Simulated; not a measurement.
## Molecular dynamics of P4H4

P4H4 (cyclo-(PH)4), computed with RKS r2SCAN/def2-SVP.

The geometry comes from this level: r2SCAN-D4/def2-SVP. Figures and captions count atoms from 1; the log counts them from 0 in places.

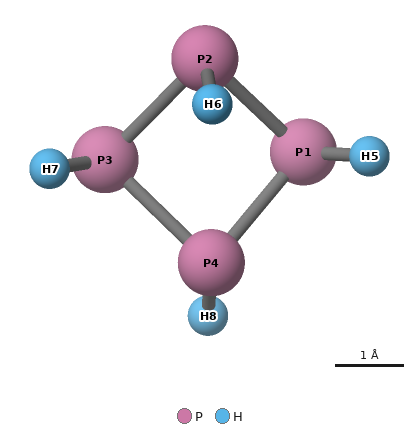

Figure 1. The starting structure (ball-and-stick view, seen at a tilt; atoms are numbered from 1 in the order of the input). Bond lengths as drawn: H–P 1.43 to 1.44 Å and P–P 2.26 to 2.28 Å.

**The input**
```yaml
crystal:
  periodic: [false, false, false]
  atoms:
    - {symbol: P, position_ang: [-0.407944, -0.996405, -1.247898]}
    - {symbol: P, position_ang: [-0.554951, -1.260925, 1.011394]}
    - {symbol: P, position_ang: [1.372800, -0.048627, 0.910800]}
    - {symbol: P, position_ang: [0.302930, 1.088322, -0.727716]}
    - {symbol: H, position_ang: [-1.786806, -0.688074, -1.482570]}
    - {symbol: H, position_ang: [-1.398435, -0.111474, 1.202523]}
    - {symbol: H, position_ang: [1.083168, 0.839440, 1.996550]}
    - {symbol: H, position_ang: [1.389238, 1.177744, -1.663092]}
basis:
  gaussian: {orbitals: def2-SVP}
hamiltonian: {xc: {name: r2SCAN}}
md: {timestep: 1 fs, n_steps: 15, ensemble: nvt_langevin, temperature: 700, initial_velocities: maxwell_boltzmann, friction: 0.01, seed: 29}
scf: {omitted_lower_state_checks: [starts]}
```

Launched with:
```bash
dft run in.yaml --threads 4 --pin off --events-out ev --progress --plain --max-ram 3916MiB
```

**What the program printed**
```
Functional definition: r2SCAN
  name "r2SCAN"
  cite "Furness, Kaplan, Ning, Perdew & Sun, J. Phys. Chem. Lett. 11, 8208 (2020) doi:10.1021/acs.jpclett.0c02405"
  cite "Furness, Kaplan, Ning, Perdew & Sun, J. Phys. Chem. Lett. 11, 9248 (2020) doi:10.1021/acs.jpclett.0c03077"
  parent r2scan
  parameter k0 = 0.174
  parameter k1 = 0.065
  parameter a1 = 4.9479
  exchange = r2scan_x(k0 = k0, k1 = k1, a1 = a1)
  correlation = r2scan_c
these checks for a lower state are left out or cut short: starts
1060 factors; their error is unknown
mean field evaluation 1: about -37205.4490 eV, gradient 9.6e0 eV
mean field evaluation 2: about -37205.6993 eV, gradient 5.6e0 eV
mean field evaluation 4: about -37205.8099 eV, gradient 8.0e-1 eV
mean field evaluation 8: about -37205.7877 eV, gradient 4.6e-2 eV
mean field -37205.78773427 eV, -1367.2874802456 hartree, gradient 7.6e-5 eV, S^2 0.000000; 0 other end points of the search recorded, 0 dependent functions left out
the calculation of the forces begins
reference -37205.78774340 eV, -1367.2874805812 hartree; 32, 32 occupied and 60, 60 virtual orbitals, 1060 factors
md step     0: t =     0.00 fs  T =   612.5 K  F+E_penalty+E_count = -37205.78773427 eV  E_kin = 0.633374 eV  (25 SCF iters)
these checks for a lower state are left out or cut short: starts, cluster_reference, orbital_swaps, neighbouring_geometries, increment
1060 factors; their error is unknown
mean field evaluation 16: about -37205.7938 eV, gradient 1.5e0 eV
mean field -37205.77508455 eV, -1367.2870153769 hartree, gradient 6.6e-6 eV, S^2 0.000000; 0 other end points of the search recorded, 0 dependent functions left out
[... from here on the field's lines of each further geometry are left out, up to the last ...]
md step     1: t =     1.00 fs  T =   582.6 K  F+E_penalty+E_count = -37205.77508455 eV  E_kin = 0.602436 eV  (31 SCF iters)
md step     2: t =     2.00 fs  T =   592.9 K  F+E_penalty+E_count = -37205.74636018 eV  E_kin = 0.613136 eV  (31 SCF iters)
md step     3: t =     3.00 fs  T =   599.2 K  F+E_penalty+E_count = -37205.71229423 eV  E_kin = 0.619585 eV  (31 SCF iters)
md step     4: t =     4.00 fs  T =   616.2 K  F+E_penalty+E_count = -37205.67889231 eV  E_kin = 0.637167 eV  (29 SCF iters)
md step     5: t =     5.00 fs  T =   632.5 K  F+E_penalty+E_count = -37205.65301675 eV  E_kin = 0.654009 eV  (29 SCF iters)
md step     6: t =     6.00 fs  T =   622.5 K  F+E_penalty+E_count = -37205.63597854 eV  E_kin = 0.643665 eV  (29 SCF iters)
md step     7: t =     7.00 fs  T =   567.2 K  F+E_penalty+E_count = -37205.61236392 eV  E_kin = 0.586501 eV  (29 SCF iters)
md step     8: t =     8.00 fs  T =   534.4 K  F+E_penalty+E_count = -37205.56947846 eV  E_kin = 0.552580 eV  (27 SCF iters)
md step     9: t =     9.00 fs  T =   410.9 K  F+E_penalty+E_count = -37205.51261151 eV  E_kin = 0.424922 eV  (28 SCF iters)
md step    10: t =    10.00 fs  T =   354.4 K  F+E_penalty+E_count = -37205.46605256 eV  E_kin = 0.366527 eV  (29 SCF iters)
md step    11: t =    11.00 fs  T =   375.7 K  F+E_penalty+E_count = -37205.45003165 eV  E_kin = 0.388515 eV  (30 SCF iters)
md step    12: t =    12.00 fs  T =   402.7 K  F+E_penalty+E_count = -37205.45366208 eV  E_kin = 0.416471 eV  (29 SCF iters)
md step    13: t =    13.00 fs  T =   419.6 K  F+E_penalty+E_count = -37205.45471542 eV  E_kin = 0.433906 eV  (29 SCF iters)
md step    14: t =    14.00 fs  T =   476.0 K  F+E_penalty+E_count = -37205.44159113 eV  E_kin = 0.492205 eV  (29 SCF iters)
the calculation of the forces begins
reference -37205.41812673 eV, -1367.2738974192 hartree; 32, 32 occupied and 60, 60 virtual orbitals, 1060 factors
these checks for a lower state are left out or cut short: starts
1060 factors; their error is unknown
mean field -37205.41811758 eV, -1367.2738970829 hartree, gradient 7.1e-5 eV, S^2 0.000000; 0 other end points of the search recorded, 0 dependent functions left out
the calculation of the forces begins
reference -37205.41812673 eV, -1367.2738974192 hartree; 32, 32 occupied and 60, 60 virtual orbitals, 1060 factors
md step    15: t =    15.00 fs  T =   493.4 K  F+E_penalty+E_count = -37205.41811758 eV  E_kin = 0.510212 eV  (15 SCF iters)
```

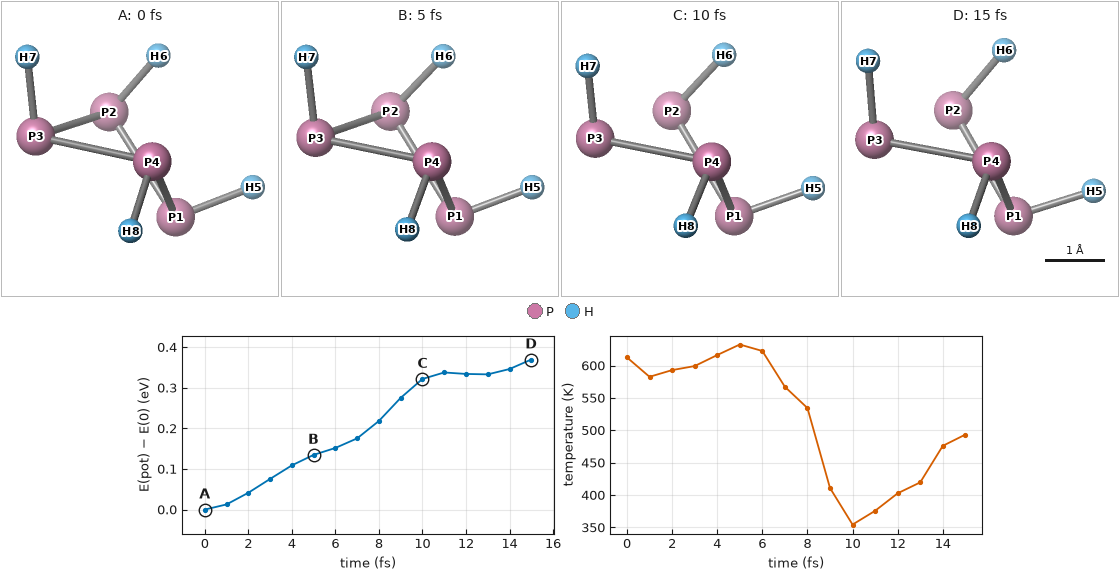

Figure 2. Frames of the molecular dynamics (ball-and-stick, seen at an oblique angle) above the curves, on which the letters mark them. The trajectory kept here has 16 frames over 15 fs. The temperature starts at 612 K, ranges from 354 to 632 K and averages 433 K over the second half. The potential energy ends 0.370 eV above its first value. After an unweighted best fit of the last frame on the first, the root-mean-square displacement is 0.16 Å.

```
Total energy: -37205.41812673 eV, -1367.2738974192 hartree
Atom 0 at    -0.382668    -0.969774    -1.208832 Å, force    -0.517338    -0.665347    -0.600551 eV/Å
Atom 1 at    -0.561372    -1.330634     1.034983 Å, force     0.575935     1.049055     0.004713 eV/Å
Atom 2 at     1.476372     0.067023     0.802963 Å, force    -0.864514    -0.195396     1.329848 eV/Å
Atom 3 at     0.213237     1.052568    -0.703241 Å, force     0.338257     1.398105    -0.177360 eV/Å
Atom 4 at    -1.713188    -0.534532    -1.536142 Å, force    -0.051838    -0.442897     0.078292 eV/Å
Atom 5 at    -1.512670    -0.239995     1.319824 Å, force     0.570060    -0.290605    -0.175239 eV/Å
Atom 6 at     1.226640     1.091096     1.837839 Å, force     0.146595    -0.718302    -0.336760 eV/Å
Atom 7 at     1.282156     1.340442    -1.633702 Å, force    -0.197157    -0.134614    -0.122942 eV/Å
Dipole moment:    -0.135934     0.221407     0.024937 e Å
Checks for a lower state left out: starts
```

**Trajectory as extended XYZ (Å, eV, eV/Å), 16 frames, from step=0 to step=15**
```
8
Properties=species:S:1:pos:R:3:forces:R:3 step=0 time_fs=0.0 energy=-37205.78773 temperature=612.5
P    -0.4079   -0.9964   -1.2479   -0.0019  -0.0061   0.0066
P    -0.5550   -1.2609    1.0114    0.0076   0.0050  -0.0084
P     1.3728   -0.0486    0.9108   -0.0040  -0.0072   0.0041
P     0.3029    1.0883   -0.7277   -0.0001   0.0084  -0.0037
H    -1.7868   -0.6881   -1.4826    0.0008  -0.0003  -0.0020
H    -1.3984   -0.1115    1.2025   -0.0056  -0.0008   0.0050
H     1.0832    0.8394    1.9966    0.0021   0.0004  -0.0004
H     1.3892    1.1777   -1.6631    0.0010   0.0007  -0.0011
8
Properties=species:S:1:pos:R:3:forces:R:3 step=1 time_fs=1.0 energy=-37205.77509 temperature=582.6
P    -0.4088   -0.9943   -1.2445    0.1514  -0.0361  -0.0438
P    -0.5562   -1.2677    1.0133    0.0430   0.1377   0.0060
P     1.3801   -0.0424    0.9024   -0.2003   0.2538   0.4463
P     0.2984    1.0867   -0.7257   -0.0330   0.0451   0.0421
H    -1.7696   -0.6540   -1.4861   -0.1908  -0.0300  -0.0130
H    -1.4185   -0.1264    1.1981    0.0712  -0.0369   0.0219
H     1.1026    0.8753    2.0035    0.0814  -0.3538  -0.3692
H     1.3835    1.1798   -1.6535    0.0770   0.0203  -0.0902
8
Properties=species:S:1:pos:R:3:forces:R:3 step=2 time_fs=2.0 energy=-37205.74636 temperature=592.9
P    -0.4084   -0.9916   -1.2410    0.2293  -0.0665  -0.1050
P    -0.5570   -1.2739    1.0153    0.1020   0.2163   0.0081
P     1.3875   -0.0360    0.8938   -0.3488   0.4309   0.7630
P     0.2938    1.0851   -0.7238   -0.0234   0.0882   0.0657
H    -1.7540   -0.6194   -1.4905   -0.3178  -0.0722  -0.0157
H    -1.4348   -0.1425    1.1938    0.1095  -0.0279   0.0451
H     1.1210    0.9099    2.0018    0.1273  -0.6114  -0.5974
H     1.3814    1.1806   -1.6428    0.1219   0.0426  -0.1639
8
Properties=species:S:1:pos:R:3:forces:R:3 step=3 time_fs=3.0 energy=-37205.71229 temperature=599.2
P    -0.4073   -0.9893   -1.2369    0.2527  -0.0965  -0.1770
P    -0.5579   -1.2802    1.0175    0.1637   0.2848   0.0104
P     1.3944   -0.0288    0.8852   -0.4613   0.5221   0.9811
P     0.2887    1.0830   -0.7218    0.0800   0.1549   0.0106
H    -1.7395   -0.5857   -1.4934   -0.4000  -0.1241  -0.0168
H    -1.4510   -0.1595    1.1915    0.1435  -0.0147   0.0645
H     1.1376    0.9405    1.9933    0.1507  -0.7800  -0.7139
H     1.3834    1.1837   -1.6355    0.0707   0.0536  -0.1590
8
Properties=species:S:1:pos:R:3:forces:R:3 step=4 time_fs=4.0 energy=-37205.67889 temperature=616.2
P    -0.4060   -0.9866   -1.2328    0.2419  -0.1329  -0.2518
P    -0.5589   -1.2858    1.0199    0.2335   0.3390   0.0065
P     1.4017   -0.0209    0.8770   -0.5468   0.5360   1.1002
P     0.2823    1.0808   -0.7198    0.2393   0.2448  -0.0771
H    -1.7265   -0.5543   -1.4968   -0.4489  -0.1804  -0.0137
H    -1.4661   -0.1761    1.1906    0.1663   0.0089   0.0819
H     1.1549    0.9660    1.9799    0.1523  -0.8664  -0.7401
H     1.3859    1.1919   -1.6315   -0.0376   0.0508  -0.1060
8
Properties=species:S:1:pos:R:3:forces:R:3 step=5 time_fs=5.0 energy=-37205.65302 temperature=632.5
P    -0.4046   -0.9834   -1.2289    0.1637  -0.1647  -0.3265
P    -0.5603   -1.2912    1.0229    0.3320   0.3638  -0.0124
P     1.4088   -0.0123    0.8694   -0.6001   0.4429   1.0989
P     0.2748    1.0787   -0.7176    0.4197   0.3554  -0.1673
H    -1.7177   -0.5262   -1.4992   -0.4317  -0.2498  -0.0019
H    -1.4780   -0.1928    1.1920    0.1600   0.0595   0.0988
H     1.1736    0.9835    1.9596    0.1272  -0.8434  -0.6512
H     1.3888    1.2041   -1.6274   -0.1708   0.0363  -0.0384
8
Properties=species:S:1:pos:R:3:forces:R:3 step=6 time_fs=6.0 energy=-37205.63598 temperature=622.5
P    -0.4033   -0.9804   -1.2252    0.0534  -0.1940  -0.3952
P    -0.5621   -1.2967    1.0262    0.4715   0.3368  -0.0437
P     1.4152   -0.0030    0.8620   -0.6114   0.1765   0.9293
P     0.2672    1.0763   -0.7152    0.5669   0.4794  -0.2365
H    -1.7120   -0.5033   -1.5030   -0.3794  -0.3214   0.0164
H    -1.4875   -0.2120    1.1978    0.1136   0.1544   0.1130
H     1.1914    0.9893    1.9291    0.0686  -0.6503  -0.3866
H     1.3913    1.2167   -1.6209   -0.2832   0.0185   0.0032
8
Properties=species:S:1:pos:R:3:forces:R:3 step=7 time_fs=7.0 energy=-37205.61236 temperature=567.2
P    -0.4016   -0.9779   -1.2221   -0.0480  -0.2250  -0.4567
P    -0.5638   -1.3022    1.0290    0.6085   0.3069  -0.0771
P     1.4220    0.0060    0.8550   -0.5851  -0.2448   0.5906
P     0.2604    1.0734   -0.7138    0.6295   0.5995  -0.2371
H    -1.7062   -0.4847   -1.5098   -0.3301  -0.3864   0.0373
H    -1.4947   -0.2297    1.2067    0.0633   0.2455   0.1197
H     1.2084    0.9875    1.8911   -0.0194  -0.2971   0.0416
H     1.3900    1.2308   -1.6121   -0.3188   0.0014  -0.0183
8
Properties=species:S:1:pos:R:3:forces:R:3 step=8 time_fs=8.0 energy=-37205.56948 temperature=534.4
P    -0.3996   -0.9756   -1.2196   -0.1574  -0.2584  -0.5149
P    -0.5655   -1.3072    1.0315    0.7589   0.2628  -0.1165
P     1.4292    0.0146    0.8483   -0.5366  -0.7526   0.1608
P     0.2545    1.0703   -0.7131    0.5944   0.7144  -0.1596
H    -1.7018   -0.4701   -1.5174   -0.2690  -0.4480   0.0603
H    -1.4980   -0.2452    1.2177   -0.0042   0.3466   0.1240
H     1.2236    0.9829    1.8529   -0.1203   0.1490   0.5491
H     1.3826    1.2476   -1.6021   -0.2658  -0.0138  -0.1032
8
Properties=species:S:1:pos:R:3:forces:R:3 step=9 time_fs=9.0 energy=-37205.51261 temperature=410.9
P    -0.3976   -0.9737   -1.2174   -0.2663  -0.2887  -0.5648
P    -0.5666   -1.3117    1.0333    0.8580   0.2720  -0.1406
P     1.4367    0.0226    0.8418   -0.4816  -1.2578  -0.2634
P     0.2495    1.0676   -0.7126    0.4995   0.8173  -0.0460
H    -1.7002   -0.4605   -1.5210   -0.2022  -0.4996   0.0766
H    -1.5001   -0.2548    1.2301   -0.0247   0.3847   0.1153
H     1.2361    0.9784    1.8206   -0.2159   0.5990   1.0376
H     1.3715    1.2663   -1.5929   -0.1667  -0.0269  -0.2147
8
Properties=species:S:1:pos:R:3:forces:R:3 step=10 time_fs=10.0 energy=-37205.46605 temperature=354.4
P    -0.3959   -0.9723   -1.2158   -0.3268  -0.3395  -0.5938
P    -0.5667   -1.3155    1.0340    0.8590   0.3774  -0.1362
P     1.4444    0.0300    0.8357   -0.4571  -1.5720  -0.4897
P     0.2449    1.0645   -0.7117    0.3704   0.9087   0.0733
H    -1.7003   -0.4589   -1.5188   -0.1733  -0.5192   0.0741
H    -1.5033   -0.2565    1.2406    0.0436   0.3140   0.0889
H     1.2442    0.9798    1.7998   -0.2686   0.8629   1.3185
H     1.3584    1.2839   -1.5846   -0.0471  -0.0322  -0.3351
8
Properties=species:S:1:pos:R:3:forces:R:3 step=11 time_fs=11.0 energy=-37205.45003 temperature=375.7
P    -0.3943   -0.9712   -1.2143   -0.3519  -0.4173  -0.6097
P    -0.5664   -1.3189    1.0344    0.7874   0.5470  -0.1132
P     1.4517    0.0370    0.8295   -0.4960  -1.5405  -0.3682
P     0.2393    1.0610   -0.7105    0.2771   1.0086   0.1452
H    -1.7010   -0.4644   -1.5158   -0.1757  -0.5141   0.0613
H    -1.5082   -0.2529    1.2519    0.1760   0.1673   0.0454
H     1.2442    0.9916    1.7930   -0.2452   0.7901   1.2457
H     1.3435    1.3002   -1.5824    0.0283  -0.0412  -0.4065
8
Properties=species:S:1:pos:R:3:forces:R:3 step=12 time_fs=12.0 energy=-37205.45366 temperature=402.7
P    -0.3922   -0.9708   -1.2125   -0.3718  -0.4862  -0.6166
P    -0.5661   -1.3217    1.0345    0.6663   0.7677  -0.0677
P     1.4587    0.0443    0.8233   -0.5817  -1.2601   0.0024
P     0.2333    1.0579   -0.7091    0.2599   1.1097   0.1310
H    -1.7018   -0.4747   -1.5168   -0.1766  -0.5020   0.0533
H    -1.5134   -0.2440    1.2675    0.3504  -0.0359  -0.0196
H     1.2417    1.0115    1.7984   -0.1654   0.4670   0.9096
H     1.3290    1.3138   -1.5886    0.0190  -0.0602  -0.3923
8
Properties=species:S:1:pos:R:3:forces:R:3 step=13 time_fs=13.0 energy=-37205.45471 temperature=419.6
P    -0.3892   -0.9703   -1.2110   -0.4177  -0.5477  -0.6188
P    -0.5654   -1.3243    1.0347    0.5758   0.9412  -0.0269
P     1.4652    0.0519    0.8169   -0.6840  -0.8746   0.4813
P     0.2273    1.0556   -0.7072    0.2444   1.2049   0.0855
H    -1.7049   -0.4909   -1.5222   -0.1395  -0.4881   0.0594
H    -1.5172   -0.2371    1.2839    0.4869  -0.1961  -0.0825
H     1.2403    1.0376    1.8109   -0.0609   0.0355   0.4580
H     1.3136    1.3236   -1.5983   -0.0050  -0.0750  -0.3559
8
Properties=species:S:1:pos:R:3:forces:R:3 step=14 time_fs=14.0 energy=-37205.44159 temperature=476.0
P    -0.3859   -0.9697   -1.2098   -0.4825  -0.6087  -0.6189
P    -0.5637   -1.3273    1.0349    0.5429   1.0323  -0.0057
P     1.4710    0.0592    0.8100   -0.7873  -0.4807   0.9593
P     0.2206    1.0539   -0.7053    0.2463   1.2988   0.0070
H    -1.7098   -0.5118   -1.5297   -0.0785  -0.4714   0.0735
H    -1.5181   -0.2365    1.3012    0.5620  -0.2793  -0.1343
H     1.2348    1.0664    1.8251    0.0518  -0.3954   0.0087
H     1.2971    1.3331   -1.6115   -0.0546  -0.0956  -0.2895
8
Properties=species:S:1:pos:R:3:forces:R:3 step=15 time_fs=15.0 energy=-37205.41812 temperature=493.4
P    -0.3827   -0.9698   -1.2088   -0.5173  -0.6653  -0.6006
P    -0.5614   -1.3306    1.0350    0.5759   1.0491   0.0047
P     1.4764    0.0670    0.8030   -0.8645  -0.1954   1.3298
P     0.2132    1.0526   -0.7032    0.3383   1.3981  -0.1774
H    -1.7132   -0.5345   -1.5361   -0.0518  -0.4429   0.0783
H    -1.5127   -0.2400    1.3198    0.5701  -0.2906  -0.1752
H     1.2266    1.0911    1.8378    0.1466  -0.7183  -0.3368
H     1.2822    1.3404   -1.6337   -0.1972  -0.1346  -0.1229
```

**Summary**

- outcome: finished
- mean temperature over the second half: 433 K
- trajectory: 15 steps, 15 fs
- ensemble: nvt_langevin
- temperature in the input: 700 K
- time step: 1 fs
- potential energy (last step): −37205.4181 eV
- SCF solution under orbital rotations (last step): stable
- largest force (length of the vector) (last step): 1.598 eV/Å
- dipole moment (last step): 1.25 D
- hardware: 4 threads of Arm Neoverse N1, 45 GiB of memory available, shared host
- wall time: 48 s (CPU time 3 min)
- peak memory: 0.16 GiB

So short a trajectory is not equilibrated. The logged temperature at the start can lie below the typed one, since it is counted over all degrees of freedom. The temperature stays far from the 700 K of the thermostat over the second half: the run isn't equilibrated.
